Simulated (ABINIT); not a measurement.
# The band structure of CaC₂

CaC₂ (space group R3̄m, No. 166); a = 3.889 Å and c = 11.862 Å. The plot shows bands computed with PBEsol in ABINIT (a plane-wave cutoff of 1007 eV). Dots are the computed points. Zero is the top of the valence band.

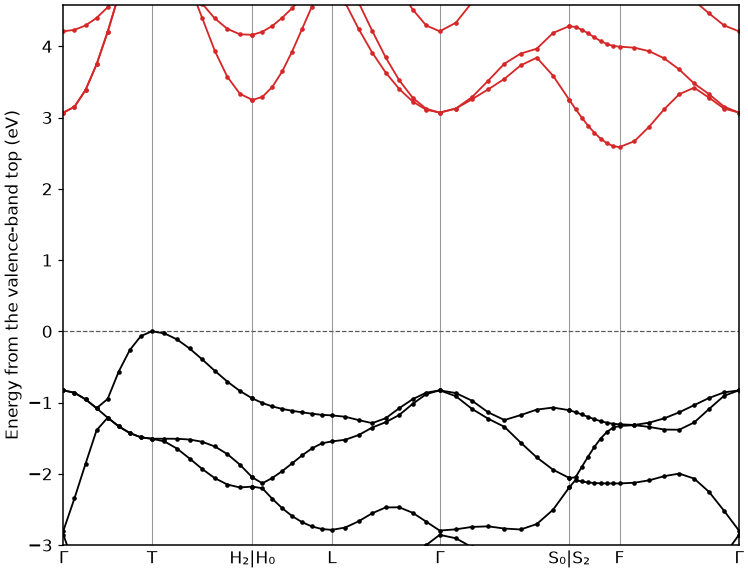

On the lines shown, the highest filled state is at T, the lowest empty one at F. That makes an indirect gap of 2.59 eV. Vertical transitions start at 3.89 eV, at F. PBEsol as a rule gives too small a gap, so the measured one is probably larger. The run says nothing on whether this crystal structure is the stable one.

```
point  highest filled (eV)  lowest empty (eV)  difference (eV)
    Γ                −0.83               3.07             3.90
    T                 0.00               5.54             5.54
   H₂                −0.94               3.25             4.19
   H₀                −0.94               3.25             4.19
    L                −1.18               4.93             6.11
   S₀                −1.11               3.25             4.36
   S₂                −1.11               3.25             4.36
    F                −1.31               2.59             3.89
```

Some of these levels lie outside the frame of the plot.

Wall times in the study that this comes from, which may hold more runs than are used here (ABINIT, PBEsol, CaC2, 3 atoms, cutoff 37 Ha), all on 8 MPI ranks of Arm Neoverse V1, shared host:

| run | k-mesh | wall time |
| --- | --- | --- |
| SCF | 6×6×6 | 11 s |
| bands | – | 14 s |

Each time is that of one step. Some steps read the files of earlier runs, which need not all be listed here.
